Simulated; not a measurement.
# Kohn anomalies in ZnNi (Pm-3m)

Aim: see how the phonons of ZnNi (Pm-3m) along the first symmetry line respond to the electronic smearing. The first relaxation steps of the session are not shown, so no cell shown is the starting entry, unless a step says so.

Main program and level: unnamed code; DFT PBEsol, scalar-relativistic, plane waves, PAW; PAW set soft_1.

## (1) The cell after earlier relaxation steps

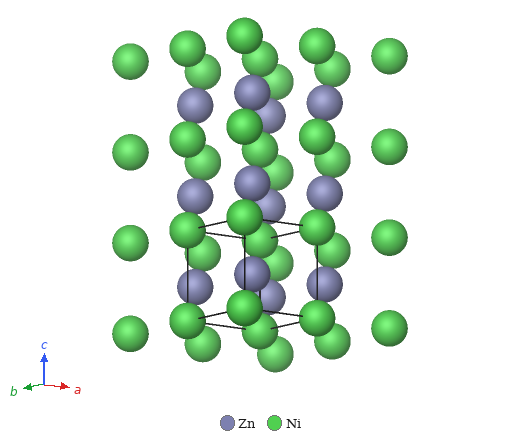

The starting structure, seen from a free direction (zinc blue, nickel green). 2×2×3 cells are drawn. Some periodic images of atoms are drawn too.

## (2) Relaxing cell and atoms

The structure is brought to rest under this functional. Earlier relaxation steps are not shown.

Input file input.yaml:

```yaml
crystal:
  lattice:
    - [2.8413756764, 0.0, 0.0]
    - [0.0, 2.8413756764, 0.0]
    - [0.0, 0.0, 2.8413756764]
  atoms:
    - { symbol: Zn, position: [0.5, 0.5, 0.5] }
    - { symbol: Ni, position: [0.0, 0.0, 0.0] }
kpoints:
  mp_grid: { grid: [10, 10, 10] }
hamiltonian:
  xc: pbesol
  pseudopotentials: { kind: paw, paw: { folder: soft_1 }, xc_functional: pbe }
scf:
  occupations: { method: gaussian, width: 0.1 }
output:
  forces: true
  stress: true
  eigenvalues: true
  write_density: true
  write_potential: true
  elf: true
  volumetric_format: npy
relax:
  adjacent_minimum: "off"
  f_tol: 0.005
  max_steps: 80
  cell: { stress_tol: 0.05 }
```

Command:

```bash
> dft run input.yaml --threads 4 --pin off --max-ram 12288MiB --backend cpu --events-out ev --progress --plain --runs-dir out
```

Numbers of over 12 decimals in the logs are rounded to 6 here.

The program printed:

```text
[the first part of the log is left out]
  E_xc         = -191.673119
  E_vxc        = -199.022275  (∫ρ·V_xc dr)
  E_paw        = -3482.185645  (= ΣΔE_a)
  E_vpaw       = -1017.357268  (= ΣTr[D̂ρ^β])
  E_aug_tail   = 0.000481  (compensation charges beyond the density's cutoff)
  E_ewald      = -4242.847997
  E_core_change = 0.994645  (= ΣΔE_core)
  E_smearing   = -0.004947  (= −TS)
  E_closure    = 0.000000  (closes the sum)
  Σ components = -9086.416632   (vs F -9086.416632, Δ=0.00e0)
--- Forces (eV/Å), atoms counted from 1 ---
  atom   1  Zn     0.00000000    -0.00000000     0.00000000
  atom   2  Ni     0.00000000     0.00000000     0.00000000
  max |Σ_I F_I| component: 8.81e-30 eV/Å
--- Stress (GPa, compression-positive) ---
       -0.034284      -0.000000       0.000000
       -0.000000      -0.034284       0.000000
        0.000000       0.000000      -0.034284
  P = ⅓ Tr σ = -0.0343 GPa (-0.343 kbar)
--- Band table (eV; the first three rows and the last of 56) ---
  k-point 0: bands = ["-86.9427", "-47.4938", "-47.4938", "-47.4938", "5.2109", "8.0204", "8.0204", "8.9082", "8.9082", "8.9082", "13.4496", "13.4496", "14.7824", "14.7824", "14.7824", "23.0769", "23.0769", "23.0769", "28.6833"]
  k-point 1: bands = ["-86.9425", "-47.4964", "-47.4936", "-47.4936", "5.4078", "8.0475", "8.0680", "8.8888", "8.8888", "8.9179", "13.4344", "13.4601", "14.6852", "14.6852", "14.7729", "21.6013", "23.4065", "23.4065", "28.7586"]
  k-point 2: bands = ["-86.9420", "-47.5034", "-47.4930", "-47.4930", "5.9822", "8.1195", "8.2044", "8.8384", "8.8384", "8.9436", "13.3936", "13.4327", "14.4502", "14.4502", "14.7478", "19.1092", "24.3356", "24.3356", "28.9890"]
  k-point 55: bands = ["-86.9372", "-47.5160", "-47.5160", "-47.5160", "8.1949", "8.1949", "8.1949", "9.2848", "9.2848", "12.3017", "12.3017", "12.3017", "15.1293", "15.1293", "20.7977", "21.2377", "21.2377", "21.2377", "21.8624"]
--- Relaxed structure (2 steps of the walk, 2 accepted, 1 SCFs on fresh bases) ---
  F+E_penalty+E_count = -9086.41663246 eV   max|allowed force component| = 4.010e-30 eV/Å   (the final SCF, on the basis selected at the relaxed cell)
  cell:  # Å, volume = 22.9343 Å³
    - [2.841158, 0, 0.0]
    - [0, 2.841158, 0.0]
    - [0.0, 0.0, 2.841158]
  atoms:
    - { symbol: Zn, position: [0.5, 0.5, 0.5] }
    - { symbol: Ni, position: [0.0, 0, 0] }
```

Wall time 2.1 s (4 threads of Arm Neoverse V1, shared host); peak memory 0.33 GiB.

This run has no spin polarisation, although Ni can carry a moment.

Little changed from the start: no atom moved by 0.005 Å and no cell edge by 0.1 %.

This step gave:

```
pressure          : -0.03428 GPa
volume per atom   : 11.47 Å³/atom
metallic on mesh  : yes
gap on the k-mesh : 0 eV
```

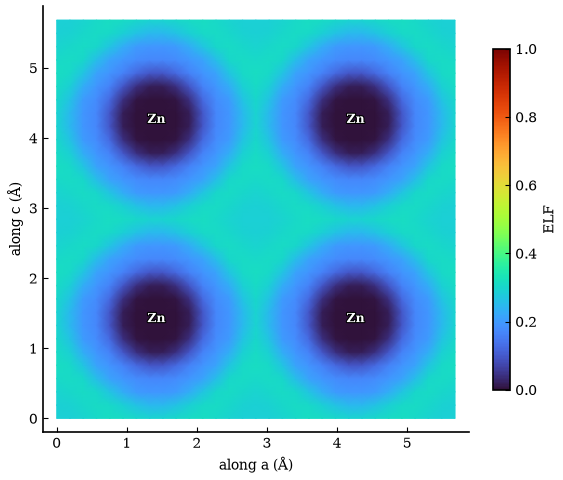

ELF in the ac plane at fractional y = 0.500, with atoms of Zn within 0.2 Å of it. It is the smooth field of the valence electrons, not physical close to the nuclei.

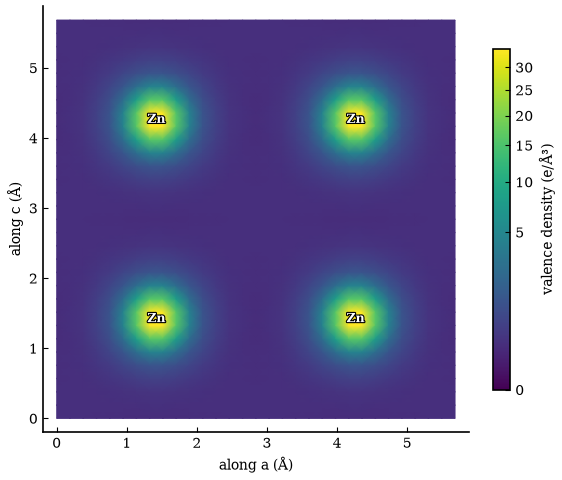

Valence density in the ac plane at fractional y = 0.500, with atoms of Zn within 0.2 Å of it. It is the smooth field of the valence electrons, not physical close to the nuclei. The colour scale is stretched toward low values.

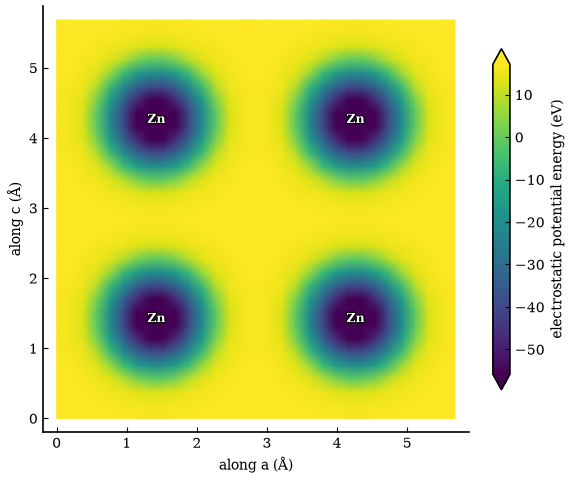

Electrostatic potential energy in the ac plane at fractional y = 0.500, with atoms of Zn within 0.2 Å of it. With pseudopotentials it is smooth inside the atoms' cores, unlike the true potential.

The largest force is now zero by symmetry and the largest stress component 0.034 GPa, small enough for phonons.

## (3) Phonons along a line: Fermi–Dirac smearing of 0.1 eV

The smearing blurs the Fermi surface that screens the phonons; a Fermi–Dirac width is an electronic temperature.

Input file input.yaml:

```yaml
crystal:
  lattice:
    - [2.8411582147, 0.0, 0.0]
    - [0.0, 2.8411582147, 0.0]
    - [0.0, 0.0, 2.8411582147]
  atoms:
    - { symbol: Zn, position: [0.5, 0.5, 0.5] }
    - { symbol: Ni, position: [0.0, 0.0, 0.0] }
kpoints:
  mp_grid: { grid: [20, 20, 20] }
hamiltonian:
  xc: pbesol
  pseudopotentials: { kind: paw, paw: { folder: soft_1 }, xc_functional: pbe }
scf:
  occupations: { method: fermi_dirac, width: 0.1 }
output:
  eigenvalues: true
phonons:
  method: dfpt
  qpoints: [[0, 0, 0], [0.0, 0.25, 0.0], [0.0, 0.5, 0.0]]
```

The program printed:

```text
[...]
Crystal: 2 atoms, lattice volume = 22.934 Å³
Basis set: ecut = 420 eV, 461 PW (Γ), exchange–correlation on 40×40×40 points (8 copies of the dense FFT grid, shifted against one another)
Bands: 19, of which v1, the nominal top of the filled ones, is band 15 counted from 1 (14 counted from 0)
Symmetry: 48 space group operations
k-points: 286 of 8000
[...]
SCF iter   1: F=—  HF=-9086.957868 eV  |F-HF|=—  |Δ(HF+E_count)|=         —  Δρ=1.19e-1  dr2=3.10e0  ethr=3.10e-3  ⟨swp⟩=5.2  Hψ=27500  notcnv=0
[...]
SCF iter  10: F=-9086.424685 eV  HF=-9086.424685 eV  |F-HF|=1.82e-12  |Δ(HF+E_count)|=  3.46e-11  Δρ=5.90e-8  dr2=5.17e-13  ethr=1.00e-12  ⟨swp⟩=5.2  Hψ=28062  notcnv=0
SCF 1 converged in 10 iterations: F = -9086.424685 eV  dr2 = 5.17e-13
[...]
NSCF: frozen V_eff on 286 k-points
WARN: eigensolver did not converge (k=65): 1 band(s) unlocked after 20 sweeps at ethr=1.14e-12 eV (storage-precision floor; scheduled 1.00e-12 eV) (lowest unlocked band 18, counted from 0; max residual 7.40e-6 eV among the unlocked bands, 7.40e-6 eV over every band; other slots of this pass that fall short are told together in one closing line; warning suppressed until the next SCF loop or pass starts)
WARN: eigensolver did not converge in 2 slots of this pass, the one above among them; of largest residual over every band (k=167): 1 band(s) unlocked (lowest unlocked band 18, counted from 0; max residual 1.27e-4 eV among the unlocked bands, 1.27e-4 eV over every band); of lowest unlocked band (k=65): band 18
[...]
DFPT response loops at q = (0, 0, 0) (fractional): preconditioner auto → Kerker (q_TF=auto, 2.853 Å⁻¹) (partly filled bands, converged f_vac=0.000); β = 1.00, the filter's whole step (`scf.mixing.beta` (0.50) is not read by the response loops under this deck's `scf.mixing.preconditioner`; to damp them name `kerker` or `kerker_dos`, under which they read `scf.mixing.beta`, and type it under 1.00, their step now; both keys bind the ground state too); Broyden in place of MSR1
[...]
SCF converged after 10 iterations
Free energy (F): -9086.424685 eV
[...]
Internal energy: -9086.389660 eV  (E = F + TS)
E sigma→0 (E₀):  -9086.407173 eV
Entropy (-TS):   -0.035025 eV (-17.513 meV/atom)
Fermi energy:    15.740171 eV
[...]
--- Band table (eV; the first three rows and the last of 286) ---
  k-point 0: bands = [... 11 lower, 13.4460, 14.7766, 14.7766, 14.7766, 23.0766, 23.0766, 23.0766, 28.6825]
  k-point 1: bands = [... 11 lower, 13.4494, 14.7513, 14.7513, 14.7741, 22.6341, 23.1601, 23.1601, 28.7013]
  k-point 2: bands = [... 11 lower, 13.4565, 14.6795, 14.6795, 14.7671, 21.6008, 23.4061, 23.4061, 28.7580]
  k-point 285: bands = [... 11 lower, 12.2981, 15.1249, 15.1249, 20.7982, 21.2369, 21.2369, 21.2369, 21.8605]
--- Phonons (Γ-DFPT): 2 representative perturbations + reference (Σ response iterations 6) ---
  ASR residual: 8.956e-5 → 0.000e0 eV/Å²; symmetrization residual: 9.800e-7 eV/Å²
  ASR residual per site (eV/Å²): 1.10e-5 8.96e-5
  Γ frequencies (cm⁻¹): 0.00 0.00 0.00 251.91 251.91 251.91
  non-analytic LO–TO correction: not included (Born effective charges unavailable; polar crystals: no LO–TO splitting at Γ)
--- Phonons (arbitrary-q DFPT): 3 explicit q-points ---
  q = [0, 0, 0] (of the zone-centre solve; hermiticity 2.72e-7, symmetrization 4.04e-13): 0.00 0.00 0.00 251.91 251.91 251.91
  q = [0, 0.25, 0] (4 solved perturbations in 7480 linear systems a pass and spin channel, the states on 2420 of 8000 k-point pairs; hermiticity 1.04e-6, symmetrization 2.28e-12): 103.90 103.90 124.47 234.26 234.26 242.19
[...]
sum rule: each row above includes the acoustic sum rule's correction from the zone centre's row sums; it moved no ω² by more than (0.64 cm⁻¹)²
```

Elapsed: 2.8 min, on 4 threads; peak memory 3.2 GiB; 11 min of CPU time.

Each wavevector solved by linear response. Frequency against |q| along the line:

```tsv
|q| along the line (Å⁻¹)	mode 1 = mode 2 (cm⁻¹)	mode 3 (cm⁻¹)	mode 4 (cm⁻¹)	mode 5 (cm⁻¹)	mode 6 (cm⁻¹)
0.000	0	0	252	252	252
0.553	104	124	234	234	242
1.106	179	190	190	203	217
```

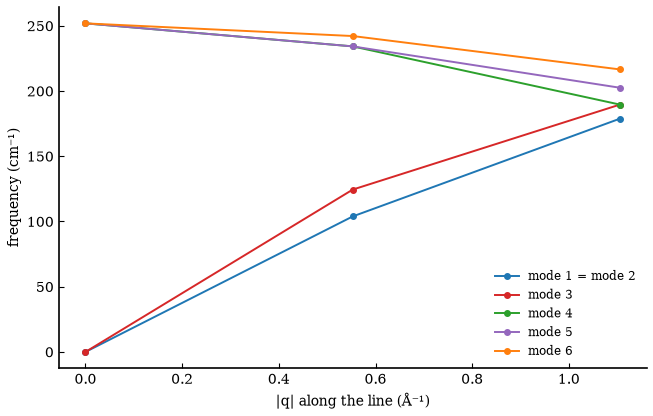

Frequency, plotted against |q| along the line.

## (4) Phonons along a line: Fermi–Dirac smearing of 0.25 eV

Each wavevector is solved by itself, so no interpolation smooths a dip of the branch.

input.yaml: that of step 3 with these lines changed.

```diff
@@ -14,3 +14,3 @@
 scf:
-  occupations: { method: fermi_dirac, width: 0.1 }
+  occupations: { method: fermi_dirac, width: 0.25 }
 output:
```

Wider smearing eases the sum over k-points of a metal but moves the result away from its zero-temperature value.

The program printed:

```text
band count auto-derived: 20 (N_el = 30.0; filled up to band 15; 19 by the electrons, moments and atoms)
[...]
Crystal: 2 atoms, lattice volume = 22.934 Å³
Basis set: ecut = 420 eV, 461 PW (Γ), exchange–correlation on 40×40×40 points (8 copies of the dense FFT grid, shifted against one another)
Bands: 20, of which v1, the nominal top of the filled ones, is band 15 counted from 1 (14 counted from 0)
Symmetry: 48 space group operations
k-points: 286 of 8000
[...]
SCF iter   1: F=—  HF=-9087.027053 eV  |F-HF|=—  |Δ(HF+E_count)|=         —  Δρ=1.17e-1  dr2=2.97e0  ethr=3.10e-3  ⟨swp⟩=4.9  Hψ=27669  notcnv=0
[...]
SCF iter  10: F=-9086.511478 eV  HF=-9086.511478 eV  |F-HF|=1.82e-12  |Δ(HF+E_count)|=  4.00e-11  Δρ=7.32e-8  dr2=6.91e-13  ethr=1.00e-12  ⟨swp⟩=4.6  Hψ=30161  notcnv=0
SCF 1 converged in 10 iterations: F = -9086.511478 eV  dr2 = 6.91e-13
[...]
SCF converged after 10 iterations
Free energy (F): -9086.511478 eV
[...]
Internal energy: -9086.295871 eV  (E = F + TS)
E sigma→0 (E₀):  -9086.403674 eV
Entropy (-TS):   -0.215608 eV (-107.804 meV/atom)
Fermi energy:    15.740448 eV
[...]
--- Band table (eV; the first three rows and the last of 286) ---
  k-point 0: bands = [... 11 lower, 13.4219, 14.7450, 14.7450, 14.7450, 23.0762, 23.0762, 23.0762, 28.6780, ... 1 higher]
  k-point 1: bands = [... 11 lower, 13.4254, 14.7198, 14.7198, 14.7426, 22.6331, 23.1595, 23.1595, 28.6969, ... 1 higher]
  k-point 2: bands = [... 11 lower, 13.4328, 14.6483, 14.6483, 14.7355, 21.5987, 23.4053, 23.4053, 28.7537, ... 1 higher]
  k-point 285: bands = [... 11 lower, 12.2780, 15.0941, 15.0941, 20.8042, 21.2336, 21.2336, 21.2336, 21.8504, ... 1 higher]
[...]
ASR residual: 6.737e-5 → 0.000e0 eV/Å²; symmetrization residual: 3.698e-6 eV/Å²
  ASR residual per site (eV/Å²): 2.30e-5 6.74e-5
  Γ frequencies (cm⁻¹): 0.00 0.00 0.00 252.43 252.43 252.43
[...]
--- Phonons (arbitrary-q DFPT): 3 explicit q-points ---
[...]
```

It took 2.8 min on 4 threads; peak memory 3.3 GiB; 11 min of CPU time.

Each wavevector solved by linear response. Table of frequency by |q| along the line:

```tsv
|q| along the line (Å⁻¹)	mode 1 = mode 2 (cm⁻¹)	mode 3 (cm⁻¹)	mode 4 (cm⁻¹)	mode 5 (cm⁻¹)	mode 6 (cm⁻¹)
0.000	0	0	252	252	252
0.553	104	124	235	235	242
1.106	179	189	189	201	216
```

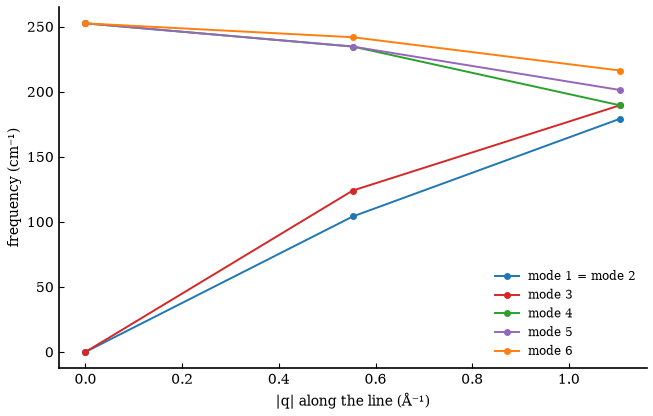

Frequency against |q| along the line.

Against step 3 (now smearing width 0.25 eV), the free energy moves by -43.4 meV an atom.

## (5) Wavevectors along a line: Fermi–Dirac smearing of 0.04 eV

The smearing blurs the Fermi surface that screens the phonons; a Fermi–Dirac width is an electronic temperature.

input.yaml: that of step 4 with these lines changed.

```diff
@@ -14,3 +14,3 @@
 scf:
-  occupations: { method: fermi_dirac, width: 0.25 }
+  occupations: { method: fermi_dirac, width: 0.04 }
 output:
```

Narrower smearing comes nearer the zero-temperature value but asks more of the mesh.

The program printed:

```text
[...]
Crystal: 2 atoms, lattice volume = 22.934 Å³
Basis set: ecut = 420 eV, 461 PW (Γ), exchange–correlation on 40×40×40 points (8 copies of the dense FFT grid, shifted against one another)
Bands: 19, of which v1, the nominal top of the filled ones, is band 15 counted from 1 (14 counted from 0)
Symmetry: 48 space group operations
k-points: 286 of 8000
[...]
SCF iter   1: F=—  HF=-9086.946323 eV  |F-HF|=—  |Δ(HF+E_count)|=         —  Δρ=1.20e-1  dr2=3.11e0  ethr=3.10e-3  ⟨swp⟩=5.7  Hψ=27846  notcnv=0
[...]
SCF iter  10: F=-9086.408652 eV  HF=-9086.408652 eV  |F-HF|=0.00e0  |Δ(HF+E_count)|=  4.18e-11  Δρ=6.23e-8  dr2=4.99e-13  ethr=1.00e-12  ⟨swp⟩=5.0  Hψ=27250  notcnv=0
SCF 1 converged in 10 iterations: F = -9086.408652 eV  dr2 = 4.99e-13
[...]
SCF converged after 10 iterations
Free energy (F): -9086.408652 eV
[...]
Internal energy: -9086.401715 eV  (E = F + TS)
E sigma→0 (E₀):  -9086.405184 eV
Entropy (-TS):   -0.006937 eV (-3.469 meV/atom)
Fermi energy:    15.742695 eV
[...]
--- Band table (eV; the first three rows and the last of 286) ---
  k-point 0: bands = [... 11 lower, 13.4524, 14.7836, 14.7836, 14.7836, 23.0765, 23.0765, 23.0765, 28.6838]
  k-point 1: bands = [... 11 lower, 13.4559, 14.7582, 14.7582, 14.7811, 22.6342, 23.1600, 23.1600, 28.7025]
  k-point 2: bands = [... 11 lower, 13.4629, 14.6864, 14.6864, 14.7741, 21.6011, 23.4061, 23.4061, 28.7591]
  k-point 285: bands = [... 11 lower, 12.3025, 15.1334, 15.1334, 20.7963, 21.2374, 21.2374, 21.2374, 21.8625]
[...]
ASR residual: 6.682e-5 → 0.000e0 eV/Å²; symmetrization residual: 8.420e-7 eV/Å²
  ASR residual per site (eV/Å²): 7.48e-6 6.68e-5
  Γ frequencies (cm⁻¹): 0.00 0.00 0.00 251.89 251.89 251.89
[...]
--- Phonons (arbitrary-q DFPT): 3 explicit q-points ---
[...]
```

The job ended after 2.7 min (4 threads; peak memory 3.2 GiB; 10 min of CPU time).

[end of part 1 of 2]

[Logs are printed without paths, hosts, clocks, repeated set-up lines and the standing remarks that a program may print on its own settings, such as how far it seeks lower states.]

[Hosts, paths, dates, database ids (printed as entryN), source tags and the programs' standing remarks are cut or masked in the printed files.]
